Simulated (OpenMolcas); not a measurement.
## V³⁺: multiconfigurational calculation

- system: V³⁺, among 6 point charges of −2.2 e at 1.67 Å, octahedron (Oh), whose field is part of the energies.
- method: state-averaged CASSCF, active space 2 electrons in the shell 3d, basis ANO-RCC-VDZP, DKH2 scalar Hamiltonian, spin-orbit coupling by RASSI with atomic mean-field integrals (OpenMolcas)

Summary:

```tsv
quantity	value
outcome	converged
energy of the lowest spin-free term	−958.99309 hartree
energy of the lowest spin-orbit level	−958.99372 hartree
largest spread among components of a term	0.0 cm⁻¹
hardware	1 CPU thread, shared host
wall time	5.1 s
```

Notes:

Without dynamic correlation the splittings between terms come out too large, often by 20 to 50 %. To bear in mind: point charges lack covalency, field too small at true ligand charges.

The input:
```
&GATEWAY
Coord
1

V 0.0 0.0 0.0
Basis=ANO-RCC-VDZP
Group=XYZ
NoMove
AngMom=0.0 0.0 0.0
AMFI
XField
3 Angstrom 0
1.670000 0.000000 0.000000 -2.200000
0.000000 1.670000 0.000000 -2.200000
0.000000 0.000000 1.670000 -2.200000
&SEWARD
&RASSCF
FileOrb=start.orb
Symmetry=1
Spin=3
nActEl=2 0 0
Inactive=3 6
Ras2=5 0
CIRoot=10 10 1
SDav=10
CIMx=300
Iter=120 100
PrWF=0.3
OrbListing=Nothing
MaxOrb=0
SupSym
1
10 4 5 6 7 8 11 12 13 14 15
0
>>> COPY $Project.JobIph JOB001
&RASSCF
FileOrb=start.orb
Symmetry=1
Spin=1
nActEl=2 0 0
Inactive=3 6
Ras2=5 0
CIRoot=15 15 1
SDav=15
CIMx=300
Iter=120 100
PrWF=0.3
OrbListing=Nothing
MaxOrb=0
SupSym
1
10 4 5 6 7 8 11 12 13 14 15
0
>>> COPY $Project.JobIph JOB002
&RASSI
NrOfJobIphs=2 10 15
1 2 3 4 5 6 7 8 9 10
1 2 3 4 5 6 7 8 9 10 11 12 13 14 15
IphNames
JOB001
JOB002
EJob
SpinOrbit
DIPRint=1.0
SOCoupling=1000.0
Subsets=2
Property=9
'ANGMOM' 1 'ANGMOM' 2 'ANGMOM' 3 'MLTPL  1' 1 'MLTPL  1' 2 'MLTPL  1' 3
'AMFI' 1 'AMFI' 2 'AMFI' 3
SOProperty=3
'ANGMOM' 1 'ANGMOM' 2 'ANGMOM' 3
```

The file start.orb holds starting orbitals from an earlier step. A driver script formed the levels outside the program, from RASSI's spin-orbit matrix and the active-space energies, averaged over the components of each term or state.

Run as:
```bash
OMP_NUM_THREADS=1 MOLCAS_MEM=1689 MOLCAS_PROJECT=a pymolcas a.inp > a.log  # once for each step of the input, in one work folder
```

Output (extracts):
```
--- SEWARD ---
Basis set label: V.ANO-RCC...5S4P2D1F.

      Electronic valence basis set:
      ------------------
      Associated Effective Charge  23.000000 au
      Associated Actual Charge     23.000000 au
      Nuclear Model: Point charge

      Shell  nPrim  nBasis  Cartesian Spherical Contaminant
         s      21       5        X
         p      15       4        X
         d      10       2                 X
         f       6       1                 X
                  Relativistic Douglas-Kroll-Hess integrals:
                    - DKH order of Hamiltonian: 2
                    - DKH order of Properties : 0
                  Atomic mean-field integrals
--- RASSCF ---
Wave function specifications:
      -----------------------------

      Number of closed shell electrons          18
      Number of electrons in active shells       2
      Max number of holes in RAS1 space          0
      Max nr of electrons in RAS3 space          0
      Number of inactive orbitals                9
      Number of active orbitals                  5
      Number of secondary orbitals              20
      Spin quantum number                      1.0
      State symmetry                             1
Orbital specifications:
      -----------------------

      Symmetry species                           1   2
                                                ag  au
      Frozen orbitals                            0   0
      Inactive orbitals                          3   6
      Active orbitals                            5   0
      RAS1 orbitals                              0   0
      RAS2 orbitals                              5   0
      RAS3 orbitals                              0   0
      Secondary orbitals                         7  13
      Deleted orbitals                           0   0
      Number of basis functions                 15  19
      Number of CSFs                            10
      Number of root(s) required                10
      Iter CI   SX   CI       RASSCF       Energy    max ROT     max BLB   max BLB  Level Ln srch  Step   QN
          iter iter root      energy       change     param      element    value   shift minimum  type update
 Nr of preliminary CI iterations:   1
        1   1    7    0  -958.80068568    0.00E+00  -2.83E-01*   6  12 2 -3.31E-01*  0.15   0.00    SX    NO
        2   1    7    0  -958.91794834   -1.17E-01*  8.35E-02    4  10 2  1.09E-01*  0.31   0.00    SX    NO
        3   1    6    0  -958.92531443   -7.37E-03* -2.23E-02    5  11 2 -2.45E-02*  0.24   0.00    SX    NO
        4   1    6    0  -958.92588352   -5.69E-04*  8.43E-03    6  12 2  1.04E-02*  0.26   0.00    SX    NO
        5   1    6    0  -958.92595387   -7.03E-05* -2.13E-03    5  11 2 -3.29E-03*  0.25   0.75    QN   YES
        6   1    4    0  -958.92596329   -9.42E-06*  2.16E-05    4   7 2  8.86E-05   0.25   1.01    QN   YES
        7   1    3    0  -958.92596330   -8.46E-09  -6.80E-06    6   9 2  2.01E-05   0.25   1.29    QN   YES
      Convergence after  7 iterations
        8   1    3    0  -958.92596330   -5.10E-10  -6.80E-06    6  16 2 -3.57E-07   0.25   1.29    QN   YES
      Natural orbitals and occupation numbers for root  1
      sym 1:   0.051916   0.948084  -0.000000   0.948084   0.051916
      Natural orbitals and occupation numbers for root  2
      sym 1:   0.027536   0.027536   0.972464   0.972464  -0.000000
      Natural orbitals and occupation numbers for root  3
      sym 1:   0.972464   0.972464   0.027536   0.027536  -0.000000
::    RASSCF root number  1 Total energy:   -958.99308775
::    RASSCF root number  2 Total energy:   -958.99308775
::    RASSCF root number  3 Total energy:   -958.99308775
::    RASSCF root number  4 Total energy:   -958.93461408
::    RASSCF root number  5 Total energy:   -958.93461408
::    RASSCF root number  6 Total energy:   -958.93461408
::    RASSCF root number  7 Total energy:   -958.87168469
::    RASSCF root number  8 Total energy:   -958.87168469
::    RASSCF root number  9 Total energy:   -958.87168469
::    RASSCF root number 10 Total energy:   -958.86147340
--- RASSCF ---
Wave function specifications:
      -----------------------------

      Number of closed shell electrons          18
      Number of electrons in active shells       2
      Max number of holes in RAS1 space          0
      Max nr of electrons in RAS3 space          0
      Number of inactive orbitals                9
      Number of active orbitals                  5
      Number of secondary orbitals              20
      Spin quantum number                      0.0
      State symmetry                             1
Orbital specifications:
      -----------------------

      Symmetry species                           1   2
                                                ag  au
      Frozen orbitals                            0   0
      Inactive orbitals                          3   6
      Active orbitals                            5   0
      RAS1 orbitals                              0   0
      RAS2 orbitals                              5   0
      RAS3 orbitals                              0   0
      Secondary orbitals                         7  13
      Deleted orbitals                           0   0
      Number of basis functions                 15  19
      Number of CSFs                            15
      Number of root(s) required                15
      Iter CI   SX   CI       RASSCF       Energy    max ROT     max BLB   max BLB  Level Ln srch  Step   QN
          iter iter root      energy       change     param      element    value   shift minimum  type update
 Nr of preliminary CI iterations:   1
        1   1    4    0  -958.85721942    0.00E+00  -2.92E-02    8  15 1 -6.97E-03*  0.24   0.00    SX    NO
        2   1    6    0  -958.85809803   -8.79E-04* -5.12E-03    4  12 2 -1.39E-02*  0.22   0.00    SX    NO
        3   1    6    0  -958.85818232   -8.43E-05*  3.80E-03    4  12 2  2.40E-03*  0.22   0.00    SX    NO
        4   1    5    0  -958.85819352   -1.12E-05*  1.16E-03    4  12 2 -1.77E-03*  0.22   0.00    SX    NO
        5   1    5    0  -958.85819524   -1.72E-06* -4.09E-04    4  12 2  5.54E-04*  0.22   0.72    QN   YES
        6   1    4    0  -958.85819559   -3.43E-07*  2.09E-05    5  10 2 -2.26E-05   0.22   1.01    QN   YES
        7   1    3    0  -958.85819559   -1.19E-09  -4.41E-06    5  10 2 -6.63E-06   0.22   1.27    QN   YES
      Convergence after  7 iterations
        8   1    3    0  -958.85819559   -6.03E-11  -4.41E-06    6   8 2  1.51E-07   0.22   1.27    QN   YES
      Natural orbitals and occupation numbers for root  1
      sym 1:   0.000000   0.033664   0.969429   0.961716   0.035192
      Natural orbitals and occupation numbers for root  2
      sym 1:   0.000000   0.974803   0.956267   0.036301   0.032628
      Natural orbitals and occupation numbers for root  3
      sym 1:   0.045578   0.954506   0.045547   0.954370   0.000000
::    RASSCF root number  1 Total energy:   -958.93196612
::    RASSCF root number  2 Total energy:   -958.93196612
::    RASSCF root number  3 Total energy:   -958.93196612
::    RASSCF root number  4 Total energy:   -958.93034132
::    RASSCF root number  5 Total energy:   -958.93034132
::    RASSCF root number  6 Total energy:   -958.86948456
::    RASSCF root number  7 Total energy:   -958.86000891
::    RASSCF root number  8 Total energy:   -958.86000891
::    RASSCF root number  9 Total energy:   -958.86000891
::    RASSCF root number 10 Total energy:   -958.84474318
::    RASSCF root number 11 Total energy:   -958.84474318
::    RASSCF root number 12 Total energy:   -958.84474318
::    RASSCF root number 13 Total energy:   -958.77852072
::    RASSCF root number 14 Total energy:   -958.77852072
::    RASSCF root number 15 Total energy:   -958.67557057
--- RASSI ---
SPIN-FREE ENERGIES:
  (Shifted by EMIN (a.u.) =       -958.9930877529)

 SF State       Relative EMIN(au)   Rel lowest level(eV)    D:o, cm**(-1)      L_eff

     1             0.0000000000        0.0000000000              0.0000         2.9
     2             0.0000000000        0.0000000000              0.0000         2.9
     3             0.0000000000        0.0000000000              0.0000         2.9
     4             0.0584736689        1.5911495898          12833.4869         2.9
     5             0.0584736689        1.5911495898          12833.4869         2.9
     6             0.0584736689        1.5911495898          12833.4869         2.9
    11             0.0611216360        1.6632044449          13414.6485         2.8
    12             0.0611216360        1.6632044449          13414.6485         2.8
    13             0.0611216360        1.6632044449          13414.6485         2.8
    14             0.0627464354        1.7074174898          13771.2508         3.0
    15             0.0627464360        1.7074175047          13771.2509         3.0
     8             0.1214030666        3.3035457366          26644.8933         1.2
     9             0.1214030666        3.3035457366          26644.8933         1.2
     7             0.1214030666        3.3035457366          26644.8933         1.2
    16             0.1236031971        3.3634143365          27127.7661         3.3
    10             0.1316143574        3.5814091142          28886.0126         2.9
    17             0.1330788455        3.6212598660          29207.4306         3.3
    18             0.1330788455        3.6212598660          29207.4306         3.3
    19             0.1330788462        3.6212598861          29207.4307         3.3
    20             0.1483445699        4.0366613890          32557.8698         3.9
    21             0.1483445699        4.0366613890          32557.8698         3.9
    22             0.1483445707        4.0366614121          32557.8700         3.9
    23             0.2145670288        5.8386662961          47092.0195         3.1
    24             0.2145670288        5.8386662961          47092.0195         3.1
    25             0.3175171819        8.6400826776          69686.9665         1.8
     Dipole printing threshold changed to   1.00000000E+00
Eigenvalues of complex Hamiltonian:
   -----------------------------------
  (Shifted by EMIN (a.u.) =       -958.9930877529)

 SO State       Relative EMIN(au)   Rel lowest level(eV)    D:o, cm**(-1)     J-value

     1            -0.0006364015        0.0000000000              0.0000         2.1
     2            -0.0006364015        0.0000000000              0.0000         2.2
     3            -0.0006108911        0.0006941726              5.5989         2.1
     4            -0.0006108911        0.0006941725              5.5989         2.2
     5            -0.0006108911        0.0006941725              5.5989         2.2
     6             0.0005684625        0.0327860202            264.4371         2.2
     7             0.0005684625        0.0327860202            264.4371         3.0
     8             0.0005684625        0.0327860202            264.4371         3.0
     9             0.0011616243        0.0489267744            394.6210         3.0
    10             0.0578577198        1.5917061272          12837.9757         2.4
    11             0.0578577198        1.5917061272          12837.9757         2.4
    12             0.0578577198        1.5917061272          12837.9757         2.4
    13             0.0580637701        1.5973130412          12883.1985         2.3
    14             0.0586884032        1.6143101747          13020.2896         2.8
    15             0.0586884032        1.6143101747          13020.2896         2.8
    16             0.0586884032        1.6143101747          13020.2896         2.5
    17             0.0587049710        1.6147610079          13023.9259         2.9
    18             0.0587049710        1.6147610079          13023.9259         2.5
    19             0.0615137306        1.6911912505          13640.3773         2.2
    20             0.0615137306        1.6911912506          13640.3773         2.3
    21             0.0615137306        1.6911912506          13640.3773         2.3
    22             0.0627353063        1.7244320176          13908.4822         2.4
    23             0.0627353068        1.7244320326          13908.4823         2.4
    24             0.1203939910        3.2934047572          26563.1008         0.7
    25             0.1210231373        3.3105247016          26701.1824         0.9
    26             0.1210231373        3.3105247016          26701.1824         0.9
    27             0.1210231373        3.3105247016          26701.1824         1.1
    28             0.1217701349        3.3308515419          26865.1295         1.8
    29             0.1217701349        3.3308515420          26865.1295         1.1
    30             0.1217701349        3.3308515419          26865.1295         1.8
    31             0.1218007713        3.3316851988          26871.8534         2.0
    32             0.1218007713        3.3316851988          26871.8534         1.1
    33             0.1238404201        3.3871868698          27319.5045         2.5
    34             0.1312222469        3.5880566122          28939.6283         2.5
    35             0.1312222469        3.5880566122          28939.6283         2.5
    36             0.1312222471        3.5880566156          28939.6283         2.7
    37             0.1335287343        3.6508193318          29445.8437         2.6
    38             0.1335287343        3.6508193318          29445.8437         2.6
    39             0.1335287350        3.6508193484          29445.8439         2.8
    40             0.1483512011        4.0541592009          32698.9992         3.7
    41             0.1483512011        4.0541592009          32698.9992         3.7
Weights of the five most important spin-orbit-free states for each spin-orbit state.

 SO State  Total energy (au)           Spin-free states, spin, and weights
 -------------------------------------------------------------------------------------------------------
    1        -0.000636       3 1.0  0.5044    2 1.0  0.3457    1 1.0  0.1491    6 1.0  0.0003    5 1.0  0.0002
    2        -0.000636       1 1.0  0.5170    2 1.0  0.3204    3 1.0  0.1617    4 1.0  0.0003    5 1.0  0.0002
    3        -0.000611       3 1.0  0.4878    2 1.0  0.4840    1 1.0  0.0279    4 1.0  0.0001    5 1.0  0.0001
    4        -0.000611       1 1.0  0.4966    2 1.0  0.2995    3 1.0  0.2035    6 1.0  0.0001    5 1.0  0.0001
    5        -0.000611       1 1.0  0.4752    3 1.0  0.3083    2 1.0  0.2161    6 1.0  0.0001    4 1.0  0.0001
    6         0.000568       3 1.0  0.4923    2 1.0  0.4883    1 1.0  0.0191    4 1.0  0.0001    5 1.0  0.0001
    7         0.000568       3 1.0  0.4992    1 1.0  0.4889    2 1.0  0.0117    4 1.0  0.0001    6 1.0  0.0001
    8         0.000568       2 1.0  0.4997    1 1.0  0.4918    3 1.0  0.0082    5 1.0  0.0001    6 1.0  0.0001
    9         0.001162       1 1.0  0.3333    3 1.0  0.3333    2 1.0  0.3333   16 0.0  0.0001    9 1.0  0.0000
   10         0.057858       6 1.0  0.4451    5 1.0  0.3866   12 0.0  0.0903    4 1.0  0.0584   11 0.0  0.0189
   11         0.057858       6 1.0  0.4451    4 1.0  0.3866   11 0.0  0.0903    5 1.0  0.0584   12 0.0  0.0189
   12         0.057858       5 1.0  0.4451    4 1.0  0.4451   13 0.0  0.1093   10 1.0  0.0003    2 1.0  0.0002
```

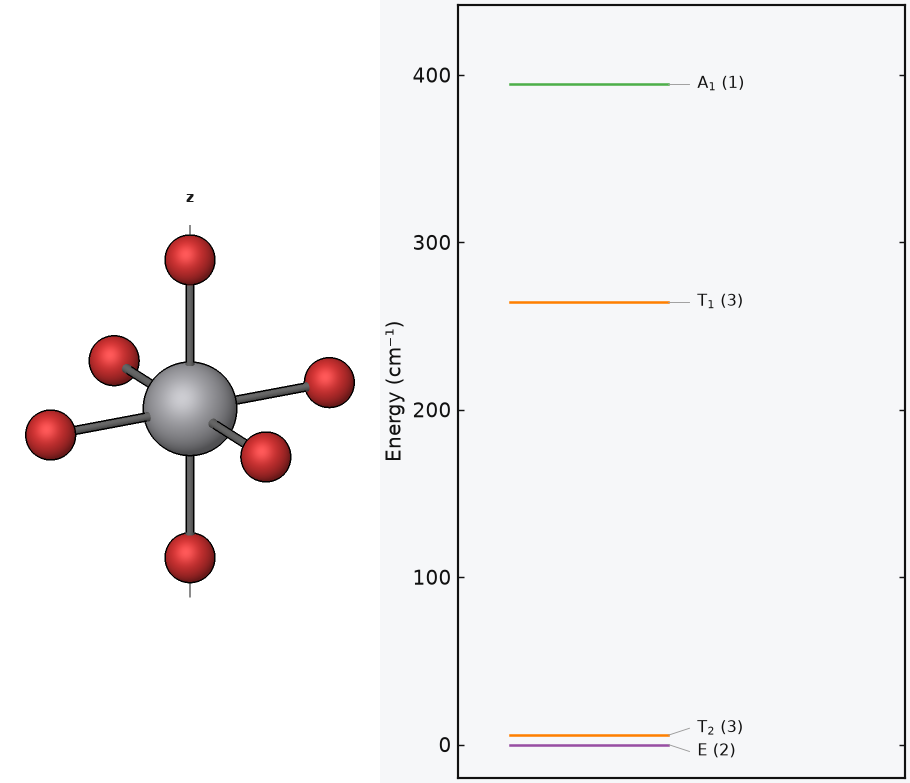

*V³⁺ (3d²) among 6 point charges of −2.2 e at 1.67 Å, arranged as: octahedron (Oh), with its levels. Labels give the representation in O, Td, D4 or D3 as the site allows (double group for half-integer spin) where it could be assigned and, in brackets, the degeneracy; spin-free states, where drawn, share the zero of the spin-orbit levels.*

The ground level is E, doubly degenerate, 100 % from states of spin multiplicity 3. Its principal g values are all close to zero. The next level lies at 5.6 cm⁻¹ (T₂).
